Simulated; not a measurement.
# KF (Fm-3m): V_F, q = 0, part 2 of 2

Aim: the structure, spin and electronic states of V_F in KF (Fm-3m) with charge 0. The model is a cell of 54 host atoms with 1 F taken out.

Plane-wave PAW DFT, PBEsol and HSE06; relaxation and single points of a defect supercell.

So far: Starting point; Relaxation, PBEsol.

### Step 3. Relaxing the atoms, HSE06

Level of this step: plane-wave PAW DFT, HSE06; relaxation of all atoms of a supercell; PAW set soft_1.

A change of functional changes the forces, most of all where a carrier localises, so the structure is relaxed again under HSE06.

The sampling is now the zone centre alone.

File q0_M1.hrelax/input.yaml:

```yaml
crystal:
  checkpoint: "../q0_M1.relax.run"
  host: checkpoint
basis:
  ecutwfc: 420
  xc_grid: 2
hamiltonian:
  xc: hse06
  pseudopotentials: { kind: paw, paw: { folder: soft_1 } }
kpoints:
  mp_grid: { grid: [1, 1, 1] }
magnetization:
  spin_polarized: true
  initial_magnetization: 1
  spin_locking: { lock_magnetization: hard }
scf:
  occupations: { method: fixed }
  max_iter: 60
output:
  forces: true
  charged_corrections:
    epsilon: 2.02
    static_epsilon: 6.21
    defect_position: [0.5, 0.5, 0.5]
relax:
  f_tol: 0.03
  max_steps: 40
  escape_saddle: false
checkpoint:
  read: "../q0_M1.relax.run"
  write: "../q0_M1.hrelax.run"
  compress: false
  write_wavefunctions: true
  write_every: 100000
```

Started as:

```
> dft run input.yaml --threads 4 --pin off --max-ram 14131MiB --backend cpu --events-out ev --progress --plain --runs-dir out
```

Numbers of over 12 decimals in the logs are rounded to 6 here.

The program printed:

```text
[...]
Warning: checkpoint.read: hamiltonian.xc differs: saved pbesol, current hse06; the SCF iterates under this deck's functional from the saved state
crystal.checkpoint: the structure is that of <dir>, a `relax` run, at its step 4: its result, under pbesol at a charge of 0 e; 53 atoms read, 0 with a starting moment; this deck's functional is hse06; crystal.structure_sha256 for this input is
exact exchange: scf.exx.singularity resolves to wigner_seitz, which cuts the screened interaction at the faces of the exchange supercell's Wigner-Seitz cell, so that each pair interacts once, at the shortest of its separations (the periodic images that this [...]
[...]
davidson cushion auto → on  (no smearing: the cushion is to keep the highest requested band from converging to the state above it; pin scf.eigensolver.cushion to override)
Crystal: 53 atoms, lattice volume = 1009.949 Å³
Basis set: ecut = 420 eV, 19795 PW (Γ), exchange–correlation on 160×160×160 points (8 copies of the dense FFT grid, shifted against one another)
Bands: 266, of which v1, the nominal top of the filled ones, is band 213 counted from 1 (212 counted from 0)
Symmetry: 1 space group operations
[...]
k-points: 1
[...]
Starting moments: Σ|m| = 1 μB on 53 of 53 sites; this step starts from the density that it was given
[...]
SCF iter   9: F=-62605.531358 eV  HF=-62605.531358 eV  |F-HF|=3.97e-9  |Δ(HF+E_count)|=   2.57e-8  Δρ=7.78e-7 (↑7.78e-7 ↓6.23e-7)  dr2=7.01e-9  dr2_m=5.39e-10  M=1.000 μB ∫|m|=1.007 μB  ethr=2.66e-11  ⟨swp⟩=5.5  Hψ=1491  notcnv=0  defer=2
SCF 1 converged in 9 iterations: F = -62605.531358 eV  dr2 = 7.01e-9
[...]
Exchange kernel: α = 0.2500, screened, ω = 0.2079 Å⁻¹, Wigner–Seitz truncation, v(0) = 920.7640 eV·Å³, q-mesh 1×1×1, nearest image of the exchange supercell L = 11.26 Å, pair-density grid 45×45×45, without the augmentation charges, whose exchange is taken in [...]
Frozen-core exchange: fock
[...]
SCF iter   1: F=—  HF=-62624.621225 eV  |F-HF|=—  |Δ(HF+E_count)|=         —  Δρ=3.64e-3 (↑3.63e-3 ↓3.64e-3)  dr2=6.38e-1  dr2_m=2.13e-4  M=1.000 μB ∫|m|=1.014 μB  β_m=0.30  ethr=7.33e-5  ⟨swp⟩=5.0  Hψ=2899  notcnv=0
eigensolver tolerance schedule calibrated: the retry pair's looser diagonalisation under-reported the residual by θ = 0.50 (0.16/decade); [...]
SCF iter   2: F=—  HF=-62624.543303 eV  |F-HF|=—  |Δ(HF+E_count)|=   7.79e-2  Δρ=1.97e-3 (↑1.97e-3 ↓1.95e-3)  dr2=1.61e-1  dr2_m=2.15e-4  M=1.000 μB ∫|m|=1.011 μB  β_m=0.41  ethr=5.81e-5  ⟨swp⟩=3.0  Hψ=1375  notcnv=0
[...]
SCF iter   7: F=-62624.500436 eV  HF=-62624.500446 eV  |F-HF|=9.84e-6  |Δ(HF+E_count)|=   4.63e-5  Δρ=1.89e-5 (↑1.89e-5 ↓1.79e-5)  dr2=1.18e-5  dr2_m=1.40e-8  M=1.000 μB ∫|m|=1.009 μB  ethr=2.22e-8  ⟨swp⟩=5.0  Hψ=1608  notcnv=0
SCF 2 stopped early in 7 iterations: F = -62624.500436 eV  dr2 = 1.18e-5
  Residual-converged pass: ⟨swp⟩=3.0  Hψ=1472  notcnv=0  max |occ|·‖R‖ = 5.4e-6 eV (tolerance 6.7e-6 eV)  dr2=1.17e-5  dr2_m=1.45e-8  dr2_onsite=4.46e-7  max |Δocc| = 0.0e0
hybrid outer 1: dexx = +1.073e-1 eV, tail = 1.63e-4 eV
SCF iter   1: F=—  HF=-62624.501663 eV  |F-HF|=—  |Δ(HF+E_count)|=         —  Δρ=1.93e-5 (↑1.93e-5 ↓1.92e-5)  dr2=5.59e-6  dr2_m=1.26e-9  M=1.000 μB ∫|m|=1.009 μB  β_m=0.30  ethr=1.92e-7  ⟨swp⟩=3.0  Hψ=1331  notcnv=0
[...]
SCF iter   5: F=-62624.501665 eV  HF=-62624.501665 eV  |F-HF|=5.70e-8  |Δ(HF+E_count)|=   5.41e-8  Δρ=1.56e-6 (↑1.56e-6 ↓1.55e-6)  dr2=6.52e-8  dr2_m=7.45e-12  M=1.000 μB ∫|m|=1.009 μB  ethr=5.73e-11  ⟨swp⟩=5.0  Hψ=1195  notcnv=0  defer=1
SCF 3 converged in 5 iterations: F = -62624.501665 eV  dr2 = 6.52e-8
[...]
hybrid outer 2: dexx = +1.938e-6 eV, tail = 1.79e-7 eV, Δε = 1.09e-3 eV (about 3.90e-5 eV left of the loop's levels), ΔF = 5.98e-4 eV/Å (tail 2.71e-4)
this state was not tested for a lower state beside it, because the functional holds exact exchange (a hybrid, or Hartree-Fock), whose exchange loop this test does not read (fock_operator); [...]
relax step   1: F+E_penalty+E_count = -62624.50166531 eV  Δ(F+E_penalty+E_count) = +0.000e0 eV  max|allowed force component| = 5.372e-2 eV/Å  Δτ_max = 0.0000 Å  (21 SCF iters, accepted)
[...]
relax step   2: F+E_penalty+E_count = -62624.49580078 eV  Δ(F+E_penalty+E_count) = +5.865e-3 eV  max|allowed force component| = 9.415e-2 eV/Å  Δτ_max = 0.0427 Å  (12 SCF iters, rejected (line search))
[...]
relax step   3: F+E_penalty+E_count = -62624.50411376 eV  Δ(F+E_penalty+E_count) = -2.448e-3 eV  max|allowed force component| = 1.701e-3 eV/Å  Δτ_max = 0.0152 Å  (9 SCF iters, accepted)
hybrid SCF converged: 2 outer / 9 inner (+0 warm-up), last move |dexx| = 2.13e-6 eV, tail = 4.89e-8 eV
Magnetization: 1.0000 μB (213.0000 up, 212.0000 down)
Absolute magnetization: 1.0114 μB (∫|ρ↑−ρ↓|, with the PAW one-centre terms)
[...]
Per-site moments (μB) at R_I (Å): [(0.000440222, 1.086529), (0.000205501, 1.093976), (0.000355229, 1.092066), [... 50 left out ...]
Free energy (F): -62624.504114 eV
[...]
Internal energy: -62624.504114 eV  (E = F + TS)
E sigma→0 (E₀):  -62624.504114 eV
Fermi energy:    6.357985 (↑ 6.357985, ↓ -0.071494) eV
[...]
--- Forces (eV/Å), atoms counted from 1 ---
  atom   1  K      0.00011268     0.00025014     0.00013724
  atom   2  F      0.00002518     0.00010223     0.00031337
  [... 19 atoms left out ...]
  atom  22  F      0.00005568    -0.00038137    -0.00064350
  [... 1 atom left out ...]
  atom  24  F      0.00040718    -0.00023839     0.00015705
  [... 3 atoms left out ...]
  atom  28  K      0.00009531    -0.00001124     0.00032308
  [... 3 atoms left out ...]
  atom  32  K      0.00012166     0.00010777     0.00017886
  [... 1 atom left out ...]
  atom  34  K     -0.00017007     0.00013496    -0.00039276
  [... 4 atoms left out ...]
  atom  39  F     -0.00025553     0.00026806     0.00016172
  [... 3 atoms left out ...]
  atom  43  F      0.00056627    -0.00031739    -0.00075415
  atom  44  K      0.00014983    -0.00008344    -0.00026016
  [... 1 atom left out ...]
  atom  46  K     -0.00008313    -0.00023502     0.00033908
  [... 3 atoms left out ...]
  atom  50  K     -0.00003108    -0.00006746     0.00022307
  [... 3 atoms left out ...]
  max |Σ_I F_I| component: 2.18e-3 eV/Å
--- Band table (eV) ---
[...]
guard bands above this table: 25 of the run's 266 bands. The solve was not asked for them (output.publish_guard_bands: true or output.eigenvalues: true publishes all)
--- Relaxed structure (3 steps of the walk, 2 accepted, 0 SCFs on fresh bases) ---
  F+E_penalty+E_count = -62624.50411376 eV   max|allowed force component| = 1.701e-3 eV/Å
  atoms:
    - { symbol: K, position: [-9.073522714879613e-5, 0.000449, -0.000101] }
    - { symbol: F, position: [0.166434, 0.166968, 0.166422] }
    [... 19 atoms left out ...]
    - { symbol: F, position: [0.499903, 0.166222, 0.499914] }
    [... 1 atom left out ...]
    - { symbol: F, position: [0.499912, 0.166218, 0.834136] }
    [... 3 atoms left out ...]
    - { symbol: K, position: [0.327910, 0.328456, 0.671904] }
    [... 3 atoms left out ...]
    - { symbol: K, position: [0.327947, 0.672443, 0.327890] }
    [... 1 atom left out ...]
    - { symbol: K, position: [0.327927, 0.672458, 0.671886] }
    [... 4 atoms left out ...]
    - { symbol: F, position: [0.834130, 0.166201, 0.499913] }
    [... 3 atoms left out ...]
    - { symbol: F, position: [0.834139, 0.500436, 0.165666] }
    - { symbol: K, position: [0.671916, 0.328445, 0.327913] }
    [... 1 atom left out ...]
    - { symbol: K, position: [0.671904, 0.328431, 0.671908] }
    [... 3 atoms left out ...]
    - { symbol: K, position: [0.671906, 0.672437, 0.327911] }
    [... 3 atoms left out ...]
```

Run time: 10 min. Hardware: 4 threads of Arm Neoverse V1, shared host; peak memory 2.8 GiB.

Step by step:

```tsv
step	energy less that of the first step (eV)	largest force component (eV/Å)
1	0.0000	0.0537
2	0.0059	0.0941
3	-0.0024	0.0017
```

Relaxation step 2 was tried and not accepted.

The atoms that moved most (Å):

```tsv
atom	dx	dy	dz	length
K34	-0.015	0.000	0.001	0.015
K44	0.015	-0.003	0.001	0.015
K50	0.000	-0.001	-0.015	0.015
K28	0.000	-0.001	0.014	0.014
K32	0.001	0.014	0.001	0.014
K46	0.002	-0.013	0.002	0.014
F41	0.000	-0.004	-0.005	0.006
F18	-0.004	-0.002	0.003	0.005
```

The largest force component ends at 0.0017 eV/Å, within the tolerance of 0.03 eV/Å. The energy fell by 0.00 eV.

Neighbours of the ideal centre at the end:

```tsv
atom	distance (Å)
K28	2.736
K44	2.736
K46	2.738
K32	2.741
K50	2.742
K34	2.742
F22	3.760
F24	3.761
F39	3.761
F10	3.763
F26	3.763
F43	3.764
F12	3.764
F29	3.765
F45	3.765
F16	3.767
```

### Step 4. Single point

The energy is taken again at one point at (¼, ¼, ¼), on the same structure. This run also reports how far each state near the gap is spread, and the spin density at the nuclei.

The sampling is now one point at (¼, ¼, ¼).

File q0_M1.hybq/input.yaml:

```yaml
crystal:
  checkpoint: "../q0_M1.hrelax.run"
  host: checkpoint
basis:
  ecutwfc: 420
  xc_grid: 2
hamiltonian:
  xc: hse06
  pseudopotentials: { kind: paw, paw: { folder: soft_1 } }
kpoints:
  mp_grid: { grid: [1, 1, 1], shift: [0.25, 0.25, 0.25] }
magnetization:
  spin_polarized: true
  initial_magnetization: 1
  spin_locking: { lock_magnetization: hard }
scf:
  occupations: { method: fixed }
  max_iter: 60
output:
  forces: true
  charged_corrections:
    epsilon: 2.02
    static_epsilon: 6.21
    defect_position: [0.5, 0.5, 0.5]
  eigenvalues: true
  eigenstates: { localisation: true }
  populations: true
  efg: {}
  write_density: true
  write_potential: true
  volumetric_format: npy
checkpoint:
  read: "../q0_M1.hrelax.run"
  write: "../q0_M1.hybq.run"
  compress: false
  write_wavefunctions: false
  write_every: 100000
```

The program printed:

```text
[...]
Warning: kpoints.mp_grid.shift: disabling space-group detection — at a shift other than 0 and half a step a hybrid functional's run that is held to the crystal's symmetry can end above its lowest state, and by default nothing tells of it, so the full k-mesh [...]
[...]
Crystal: 53 atoms, lattice volume = 1009.949 Å³
Basis set: ecut = 420 eV, 19795 PW (Γ), exchange–correlation on 160×160×160 points (8 copies of the dense FFT grid, shifted against one another)
Bands: 266, of which v1, the nominal top of the filled ones, is band 213 counted from 1 (212 counted from 0)
Symmetry: 1 space group operations
k-points: 1
[...]
Stability of the state it starts from, as read at its close in the collinear treatment: not read, because the functional holds exact exchange (a hybrid, or Hartree-Fock), whose exchange loop this test does not read (fock_operator); its run was given moments
[...]
atom  50  K  V_zz =    +0.624239   η = 0.0047   by run symmetry: not_imposed
[...]
--- Band table (eV) ---
[...]
--- Löwdin populations: 53 sites ---
  site symbol       q [e]    m [muB]
     0      K      8.1363     0.0093
     1      F      7.8044     0.0001
[...]
9      F      7.8068     0.0041
[...]
21      F      7.8068     0.0041
  [... 1 atom left out ...]
    23      F      7.8066     0.0039
[...]
27      K      8.2250     0.1153
[...]
31      K      8.2250     0.1153
  [... 1 atom left out ...]
    33      K      8.2250     0.1153
  [... 4 atoms left out ...]
    38      F      7.8066     0.0039
  [... 4 atoms left out ...]
    43      K      8.2250     0.1153
  [... 1 atom left out ...]
    45      K      8.2250     0.1153
  [... 3 atoms left out ...]
    49      K      8.2250     0.1153
  [... 3 atoms left out ...]
  spilling = 0.004686 (of n_electrons = 425.000000)
[key lines of the parts left out:]
Magnetization: 1.0000 μB (213.0000 up, 212.0000 down)
Free energy (F): -62624.480912 eV
Fermi energy:    6.409992 (↑ 6.409992, ↓ -0.099699) eV
```

It took 11 min on 4 threads; peak memory 4.6 GiB.

The column dr2 measures how far the density is from self-consistency, as an energy; F and HF (Harris–Foulkes) agree once it is small.

Under HSE06 at one point at (¼, ¼, ¼) the largest force component on this structure is 0.01 eV/Å.

States next to the filling edge at the first k-point, on the run's own zero (eigenstates.tsv). The participation number counts the atoms that a state is spread over, of 53; bands count from 0.

```tsv
spin	band	energy (eV)	occupation	participation	largest share on	share
down	206	-0.136	1.00	18.4	F4	0.07
down	207	-0.134	1.00	19.1	F53	0.08
down	208	-0.134	1.00	19.1	F2	0.08
down	209	-0.133	1.00	21.0	F8	0.07
down	210	-0.100	1.00	22.0	F2	0.06
down	211	-0.100	1.00	22.0	F53	0.06
down	212	7.754	0.00	15.1	K28	0.10
down	213	8.943	0.00	39.3	K28	0.05
down	214	9.806	0.00	45.0	K28	0.03
down	215	10.060	0.00	21.4	K28	0.10
down	216	10.060	0.00	21.4	K32	0.09
up	207	-0.137	1.00	18.4	F53	0.09
up	208	-0.137	1.00	18.2	F2	0.09
up	209	-0.136	1.00	20.4	F8	0.07
up	210	-0.102	1.00	21.6	F2	0.06
up	211	-0.102	1.00	21.6	F53	0.06
up	212	6.410	1.00	8.4	K28	0.14
up	213	8.704	0.00	51.5	K28	0.02
up	214	9.682	0.00	37.3	K28	0.05
up	215	9.841	0.00	16.6	K28	0.12
up	216	9.841	0.00	16.6	K32	0.11
up	217	10.271	0.00	34.2	K28	0.05
```

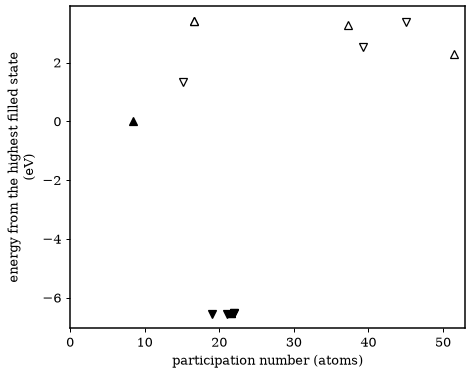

States next to the filling edge at the first k-point: energy against spread. Filled marks are occupied, open marks empty; triangles up and down are the spins.

Under HSE06 at one point at (¼, ¼, ¼), the highest filled state is spin up, spread over 8 of 53 atoms, and the lowest empty one, 1.34 eV above it, is spin down, spread over 15 of 53 atoms.

Valence electrons by atom (Löwdin), nearest atoms first, with the excess over far atoms of the same element, which can also hold differences between inequivalent host sites (the log counts sites from 0):

```tsv
atom	distance from the centre (Å)	electrons	excess
K28	2.74	8.225	0.097
K44	2.74	8.225	0.097
K46	2.74	8.225	0.097
K32	2.74	8.225	0.097
K50	2.74	8.225	0.097
K34	2.74	8.225	0.097
F22	3.76	7.807	0.002
F24	3.76	7.807	0.002
```

The largest moments in the atoms' spheres: K50 0.01, K32 0.01, K34 0.01, K46 0.01, K28 0.01, K44 0.01 μB.

Contact couplings A = (2/3) μ0 ge μB gN μN ρs / (2S h), for each element's most abundant magnetic isotope:

```tsv
atom	isotope	distance from the centre (Å)	contact spin density (e/Å³)	A (MHz)
F16	19F	3.77	0.0780	48.6
F43	19F	3.76	0.0780	48.6
F12	19F	3.76	0.0780	48.6
F24	19F	3.76	0.0780	48.6
F39	19F	3.76	0.0780	48.6
F31	19F	3.77	0.0779	48.6
F10	19F	3.76	0.0700	43.6
F45	19F	3.77	0.0700	43.6
F29	19F	3.77	0.0699	43.6
F33	19F	3.77	0.0699	43.6
```

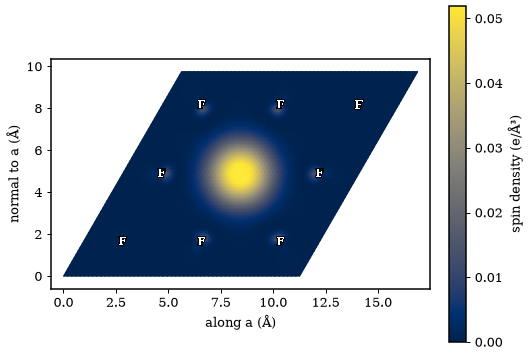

Spin density in the ac plane at fractional y = 0.500, through the centre, with atoms of F within 0.45 Å of it.

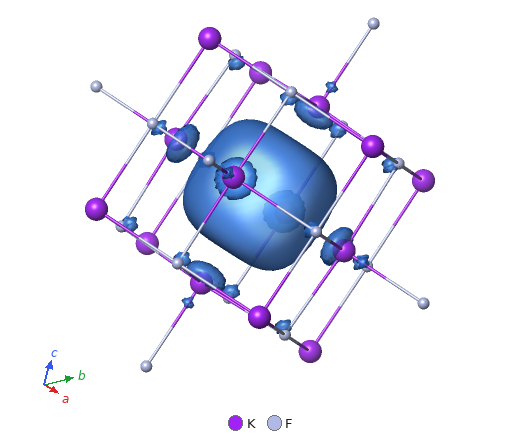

Surface of spin density = 0.0086 e/Å³, which holds about 70 % of the integral of its size. Atoms within 5.5 Å of the centre are drawn.

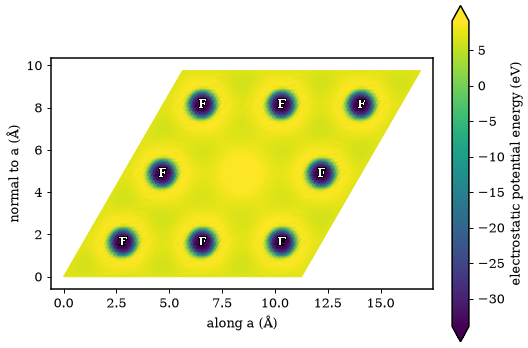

Electrostatic potential energy in the ac plane at fractional y = 0.500, through the centre, with atoms of F within 0.45 Å of it. With pseudopotentials it is smooth inside the atoms' cores, unlike the true potential.

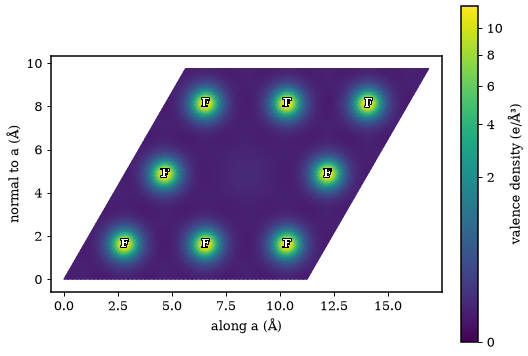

Valence density in the ac plane at fractional y = 0.500, through the centre, with atoms of F within 0.45 Å of it. It is the smooth field of the valence electrons, not physical close to the nuclei. The colour scale is stretched toward low values.

From the caveats of place-levels on the HSE06 run of this state at one point at (¼, ¼, ¼), each cut to its opening words:

- charge 0 (1 μB): its alignment with the host at atomic sites is doubtful: the cell is too small to show whether the defect's potential has decayed: take a larger one
- charge 0 (1 μB): flagged: stability check not made

### Step 5. Results

* charge: 0
* total moment: 1.00 μB, locked in the input
* energy gained in the first finished relaxation of this state as set up: 0.24 eV, from the randomly displaced start
* largest displacement from the ideal sites (HSE06): 0.08 Å, counted against the far atoms
* atoms nearest to the centre (HSE06): K 2.74, K 2.74, K 2.74, K 2.74, K 2.74, K 2.74 Å
* highest filled state at the first k-point: spin up, spread over 8 of 53 atoms
* lowest empty state at the first k-point: 1.34 eV above it, spin down, spread over 15 of 53 atoms
* largest moment in an atom's sphere: 0.01 μB on K50, 2.7 Å from the centre; 5 others come within a tenth of that
* largest contact hyperfine coupling: 49 MHz (19F, F16)

**Reading.** At charge 0 the cell relaxes by 0.24 eV from its start (a figure that depends in part on that start) in its first finished relaxation; after the last one (HSE06) atoms stand up to 0.08 Å from the ideal sites; at the first k-point the highest filled state is spread over 8 of 53 atoms and the lowest empty one lies 1.34 eV above it. place-levels (HSE06) holds charge 0 at 1 μB, and puts (+1/0) at 6.39 eV and (0/−1) at 8.00 eV above the valence top, with a gap of 8.29 eV. The energy fell by 0.236 eV from the randomly displaced start; against the sites as typed, K34 ends farthest off, by 0.10 Å, once the mean shift is taken out. Under HSE06, from the first step to the last the energy fell by 0.002 eV, and the largest move was 0.015 Å (K34 and 1 other atom alike). Limits: one k-point off the zone centre stands for the whole zone.

[Logs are printed without paths, hosts, clocks, repeated set-up lines and the standing remarks that a program may print on its own settings, such as how far it seeks lower states.]

[Hosts, paths, dates, database ids (printed as entryN), source tags and the programs' standing remarks are cut or masked in the printed files.]

[A defect's name tells the site on which it was built; relaxed atoms can leave that site.]

[For some hosts the program warned that the k-mesh of the response run may be too coarse for force constants and the static dielectric constant; such warnings are not shown here.]
